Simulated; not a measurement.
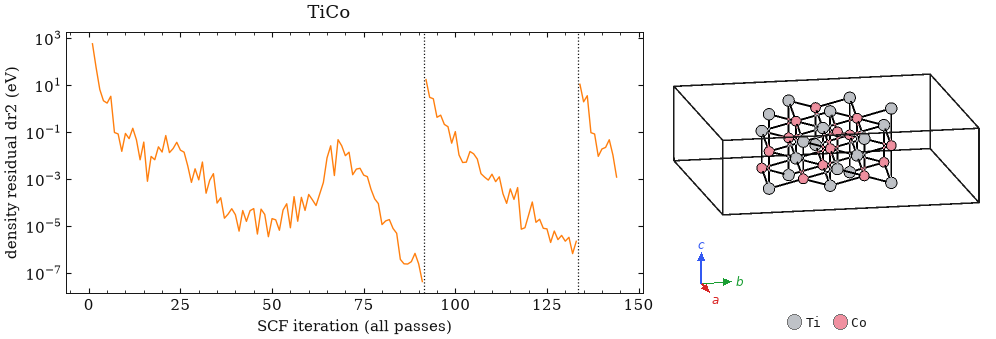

Beside the plot: the structure.

The plot shows the SCF iterations of a calculation: density residual dr2. Each stretch between dotted lines is the SCF of one geometry step of a relaxation. dr2 is the charge part; the magnetisation has a residual of its own.

Program: an electronic-structure code.

```
crystal:
  lattice:
    - [16.3, 0.0, 0.0]
    - [0.0, 17.7, 0.0]
    - [0.0, 0.0, 5.1711888771]
  atoms:
    - { symbol: Ti, position: [0.3504465144, 0.3807271741, 0.0] }
    - { symbol: Ti, position: [0.3504465144, 0.6192728259, 0.0] }
    - { symbol: Ti, position: [0.2756697717, 0.5, 0.3333333333] }
    - { symbol: Ti, position: [0.5747767428, 0.2614543482, 0.0] }
    - { symbol: Ti, position: [0.5747767428, 0.5, 0.0] }
    - { symbol: Ti, position: [0.5, 0.3807271741, 0.3333333333] }
    - { symbol: Ti, position: [0.4252232572, 0.2614543482, 0.6666666667] }
    - { symbol: Ti, position: [0.5747767428, 0.7385456518, 0.0] }
    - { symbol: Ti, position: [0.5, 0.6192728259, 0.3333333333] }
    - { symbol: Ti, position: [0.4252232572, 0.5, 0.6666666667] }
    - { symbol: Ti, position: [0.4252232572, 0.7385456518, 0.6666666667] }
    - { symbol: Ti, position: [0.7243302283, 0.5, 0.3333333333] }
    - { symbol: Ti, position: [0.6495534856, 0.3807271741, 0.6666666667] }
    - { symbol: Ti, position: [0.6495534856, 0.6192728259, 0.6666666667] }
    - { symbol: Co, position: [0.4252232572, 0.2614543482, 0.1666666667], spin: 1.09 }
    - { symbol: Co, position: [0.4252232572, 0.5, 0.1666666667], spin: 1.09 }
    - { symbol: Co, position: [0.3504465144, 0.3807271741, 0.5], spin: 1.09 }
    - { symbol: Co, position: [0.4252232572, 0.7385456518, 0.1666666667], spin: 1.09 }
    - { symbol: Co, position: [0.3504465144, 0.6192728259, 0.5], spin: 1.09 }
    - { symbol: Co, position: [0.2756697717, 0.5, 0.8333333333], spin: 1.09 }
    - { symbol: Co, position: [0.6495534856, 0.3807271741, 0.1666666667], spin: 1.09 }
    - { symbol: Co, position: [0.5747767428, 0.2614543482, 0.5], spin: 1.09 }
    - { symbol: Co, position: [0.6495534856, 0.6192728259, 0.1666666667], spin: 1.09 }
    - { symbol: Co, position: [0.5747767428, 0.5, 0.5], spin: 1.09 }
    - { symbol: Co, position: [0.5, 0.3807271741, 0.8333333333], spin: 1.09 }
    - { symbol: Co, position: [0.5747767428, 0.7385456518, 0.5], spin: 1.09 }
    - { symbol: Co, position: [0.5, 0.6192728259, 0.8333333333], spin: 1.09 }
    - { symbol: Co, position: [0.7243302283, 0.5, 0.8333333333], spin: 1.09 }
basis:
  ecutwfc: 420
kpoints:
  mp_grid: { grid: [1, 1, 11] }
hamiltonian:
  xc: pbe
scf:
  occupations: { method: gaussian, width: 0.05 }
  lower_state_search: "off"
output:
  forces: true
  stress: true
  eigenvalues: true
  populations: true
  write_density: true
  write_potential: true
  elf: true
  volumetric_format: npy
magnetization:
  spin_polarized: true
relax:
  adjacent_minimum: "off"
  f_tol: 0.02
  max_steps: 45
  cell: { fix: [a, b, alpha, beta, gamma], stress_tol: 0.03 }
```

Run as:
```bash
dft run input.yaml --threads 4 --pin off --max-ram 11264MiB --backend cpu --events-out ev --progress --plain --runs-dir out
```

Q: Did the calculation converge?

A: It did not finish: the time limit cut it off after 144 iterations in all. There are 3 passes, of 91, 42 and 11 iterations. In pass 3, the residual is still falling at the last step (down to 1.2 × 10⁻³). The program keeps the magnetisation out of the quasi-Newton mixer until iteration 8 and then restarts the mixer with it.

Time and hardware: the PBE cell relaxation behind this (28 atoms in its input) was stopped at its time limit after 9.1 min of wall time on 4 threads of AMD EPYC 9R45 (Zen 5), with a peak memory of 8.4 GiB. The host was shared, so the time is rough. The program was a development build.
